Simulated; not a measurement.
# Bi2Se3 (Guanajuatite): the gap up the ladder of methods, part 2 of 2

Which level of theory is worth its cost for the gap of Bi2Se3 (Guanajuatite)?

Density functionals, hybrids and G0W0, plane waves, PAW. Known limits of the many-body steps: not at the basis limit; no spin-orbit coupling; coarse k mesh.

So far. Step 5 (HSE06+SOC on the 2×4×2 mesh): The gap stands −0.52 eV against HSE06, and the valence top moves to (0.000, 0.000, 0.200). Step 6 (G0W0@r2SCAN, 2×4×2 mesh, 2829 empty bands, screening to …): The gap on the mesh goes from 1.34 eV to 1.51 eV, a correction of +0.17 eV. Between the two edge states, bare exchange in place of the xc potential would open the gap by 4.33 eV, and correlation takes back 4.15 eV.

In doubt: masses and optical values from hybrid runs of this build are listed as unsure (step 7), which bears on the screening that GW takes from such a start.

## Step 7: G0W0@HSE06, 2×4×2 mesh, 1472 empty bands, screening to 110 eV, hard PAW files

The same correction from a different start measures what one shot leaves open. Bands and cutoff are not those of the step before, so part of the change comes from them.

This step: G0W0 on HSE06, plane waves, PAW.

input.yaml reads:

```yaml
crystal:
  lattice:
    - [11.83, 0.0, 0.0]
    - [0.0, 4.09, 0.0]
    - [0.0, 0.0, 11.62]
  atoms:
    - { symbol: Bi, position: [0.5142425949, 0.25, 0.1715036437] }
    - { symbol: Bi, position: [0.9857574051, 0.75, 0.6715036437] }
    - { symbol: Bi, position: [0.0142425949, 0.25, 0.3284963563] }
    - { symbol: Bi, position: [0.4857574051, 0.75, 0.8284963563] }
    - { symbol: Bi, position: [0.6557159474, 0.75, 0.4614282578] }
    - { symbol: Bi, position: [0.8442840526, 0.25, 0.9614282578] }
    - { symbol: Bi, position: [0.1557159474, 0.75, 0.0385717422] }
    - { symbol: Bi, position: [0.3442840526, 0.25, 0.5385717422] }
    - { symbol: Se, position: [0.6258073908, 0.75, 0.0535723304] }
    - { symbol: Se, position: [0.8741926092, 0.25, 0.5535723304] }
    - { symbol: Se, position: [0.1258073908, 0.75, 0.4464276696] }
    - { symbol: Se, position: [0.3741926092, 0.25, 0.9464276696] }
    - { symbol: Se, position: [0.716869522, 0.25, 0.30268878] }
    - { symbol: Se, position: [0.783130478, 0.75, 0.80268878] }
    - { symbol: Se, position: [0.216869522, 0.25, 0.19731122] }
    - { symbol: Se, position: [0.283130478, 0.75, 0.69731122] }
    - { symbol: Se, position: [0.4454920794, 0.75, 0.3672353527] }
    - { symbol: Se, position: [0.0545079206, 0.25, 0.8672353527] }
    - { symbol: Se, position: [0.9454920794, 0.75, 0.1327646473] }
    - { symbol: Se, position: [0.5545079206, 0.25, 0.6327646473] }
kpoints:
  mp_grid: { grid: [2, 4, 2] }
hamiltonian:
  xc: hse06
  pseudopotentials: { kind: paw, source: dft }
scf:
  occupations: { method: fixed }
gw:
  n_empty_bands: 1472
  ecut_chi: 110.0
  qp_bands: [v4, c4]
  qp_kpoints: band_edges
  screening: { model: contour_deformation }
```

Command:

```bash
$ dft run input.yaml --threads 16 --pin off --max-ram 82944MiB --backend cuda --events-out ev --progress --plain --runs-dir out --devices 1 --max-vram 78GiB
```

Numbers of over 12 decimals in the logs are rounded to 6 here.

What it wrote:

```text
GPUs: using 1 of 1 available (devices: 1).
[...]
Crystal: 20 atoms, lattice volume = 562.230 Å³
Basis set: ecut = 580 eV, 17819 PW (Γ)
Bands: 226, of which v1, the nominal top of the filled ones, is band 188 counted from 1 (187 counted from 0)
Symmetry: 8 space group operations
[...]
k-points: 12 of 16
[...]
5   189     11.5177    -9.8452    -3.1867   -13.0041  0.7925    11.4899    11.4899  root
     5   190     11.5177    -9.8452    -3.1867   -13.0041  0.7925    11.4899    11.4899  root
     5   191     11.9604    -9.5945    -3.2843   -12.8334  0.7893    11.9151    11.9151  root
[...]
11   189     11.8228    -9.5171    -3.2809   -12.7461  0.7918    11.7710    11.7710  root
    11   190     11.8228    -9.5171    -3.2809   -12.7461  0.7918    11.7710    11.7710  root
    11   191     11.8228    -9.5171    -3.2809   -12.7461  0.7918    11.7710    11.7710  root
    11   192     11.8228    -9.5171    -3.2809   -12.7461  0.7918    11.7710    11.7710  root
```

The job ended after 11 min (1 × NVIDIA GB200 (shared by 2 runs) with 16 threads of Arm Neoverse V2, shared host; peak memory 15 GiB).

This step gave:

```yaml
bands_summed: 1660
rpa_eps_infinity_on_this_mesh_eigenvalues: 9.882, 12.70, 13.76
plane_waves_in_the_screening_matrix: 1517
g0w0_gap_on_the_mesh: 1.576 eV
k_of_the_valence_top: -0.5, 0, 0
k_of_the_conduction_bottom: 0, 0, 0
starting_gap_on_the_mesh: 1.585 eV
least_direct_g0w0_gap_on_the_computed_points: 1.688 eV
```

Against the run with 2×4×2 mesh, 2829 empty bands, screening to 170 eV, hard PAW files on r2SCAN, the gap moves by +0.07 eV, while the start moved by +0.25 eV.

## Step 8: The ladder

Times are wall times on 1 × NVIDIA GB200 (shared by 2 runs) with 16 threads of Arm Neoverse V2, shared host, good to a factor of about two. G0W0 rows are gaps on the mesh, lowered by the amount that the mesh misses the start's edges, a rough step that assumes the same correction there, and left as they are where G0W0 moved an edge. Each GW time includes its own self-consistent start, and the row with a band path holds that path's cost.

| level | mesh | empty bands, cutoff | gap (eV) | least direct gap (eV) | time |
| --- | --- | --- | --- | --- | --- |
| r2SCAN | 2×6×2 | - | 1.30 | 1.31 | 7.2 s |
| r2SCAN+SOC | 2×6×2 | - | 0.81 | 0.82 | 7.7 s |
| HSE06 | 2×4×2 | - | 1.54 | 1.55 | 62 s |
| HSE06+SOC | 2×4×2 | - | 1.02 | 1.02 | 5.5 min |
| G0W0@r2SCAN | 2×4×2 | 2829, 170 eV | 1.47 | - | 12 min |
| G0W0@HSE06 | 2×4×2 | 1472, 110 eV | 1.53 | - | 11 min |

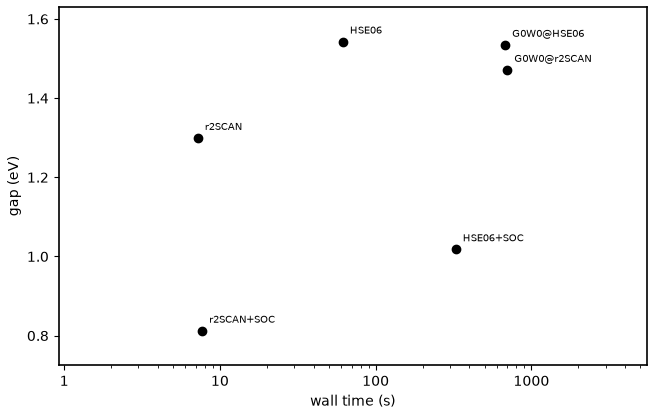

Gap against wall time for each level.

## Step 9: What came out

| Item | Value |
| --- | --- |
| r2SCAN | 1.30 eV |
| r2SCAN+SOC | 0.81 eV |
| HSE06 | 1.54 eV |
| HSE06+SOC | 1.02 eV |
| G0W0@r2SCAN | 1.47 eV (3017 bands) |
| G0W0@HSE06 | 1.53 eV (1660 bands) |
| how G0W0 is read | gap on the mesh, lowered by the amount that the mesh misses the start's edges, a rough step that assumes the same correction there |
| known limits | not at the basis limit; no spin-orbit coupling; coarse k mesh |

What this shows: The lowest rung within 0.25 eV of G0W0@r2SCAN is r2SCAN (1.30 eV). Of the functionals, HSE06 lies nearest G0W0@r2SCAN (+0.07 eV), at 0.088 times its time. The G0W0 values span 0.06 eV over their starting points, which themselves span 0.24 eV; the highest and lowest are at different counts of bands, so the spread is not like for like. Spin-orbit coupling changes the r2SCAN gap by −0.49 eV; only rows marked SOC hold it. The G0W0 rows differ in bands and cutoff, so their differences hold a basis part of either sign. Bands and cutoff are finite, so the gap is not at the basis limit. The miss can reach some tenths of an eV and take either sign; the mesh is an error of its own. The 2×4×2 mesh is coarse for this cell (its supercell is 16 Å along the shortest edge). The RPA ε∞ on it, from the r2SCAN start, is 11.01, 14.44 and 15.75; such meshes misread the long-range screening, most where the gap is narrow. Where an edge is built on 6p states of lead, bismuth or thallium, scalar-relativistic gaps usually stand too wide, by a few tenths to over one eV.

[Paths, hosts, dates, memory and timing lines, banners, echoed tables and standing remarks are left out of the program output.]

[Logs are printed without paths, hosts, clocks, repeated set-up lines and the standing remarks that a program may print on its own settings, such as how far it seeks lower states.]

[Runs of the session that timed out or met a known fault of the program may be left out.]

[Cells called generated may have been cut or substituted from an entry of the Crystallography Open Database or the Materials Project.]

[Hosts, paths, dates, database ids (printed as entryN), source tags and the programs' standing remarks are cut or masked in the printed files.]
